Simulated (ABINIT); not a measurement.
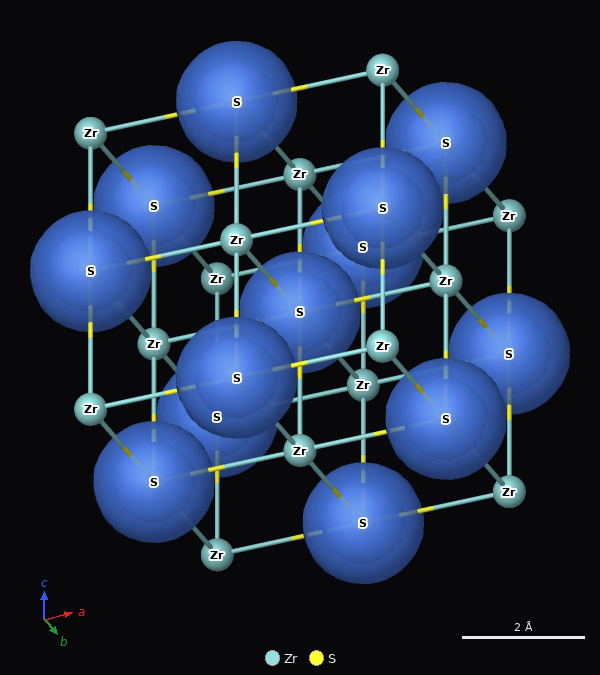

Figure. ZrS. Isosurface of the electron localisation function at 0.8 (blue), seen at an oblique angle. Only the valence region is drawn (cores and ρ < 0.01 e/Å³ removed). Sticks mark near contacts.

Space group Fm-3m; computed pressure about −11 GPa in this cell.

Theory: Kohn-Sham DFT of a periodic cell, LDA, HGH LDA (ABINIT).

In a pseudopotential calculation such maps are meaningful between the atoms, not at the nuclei.

**What do the ELF domains correspond to?**

The ELF exceeds this value in four regions wrapped around S (the valence shell of each), counted in one cell of 8 atoms. Regions shared between cells count once. Profiles from the grid: Zr–S (2.62 Å): the ELF peaks at about 0.85 in the valence shell of S, 0.8 Å from its nucleus, and is about 0.45 at the midpoint.

Run time: the LDA band structure behind this (2 atoms in its input) took 51 s (wall time) on one thread of Arm Neoverse V1. Command: `abinit run.abi > log 2>&1`. The host was shared with other jobs, which can slow a run.
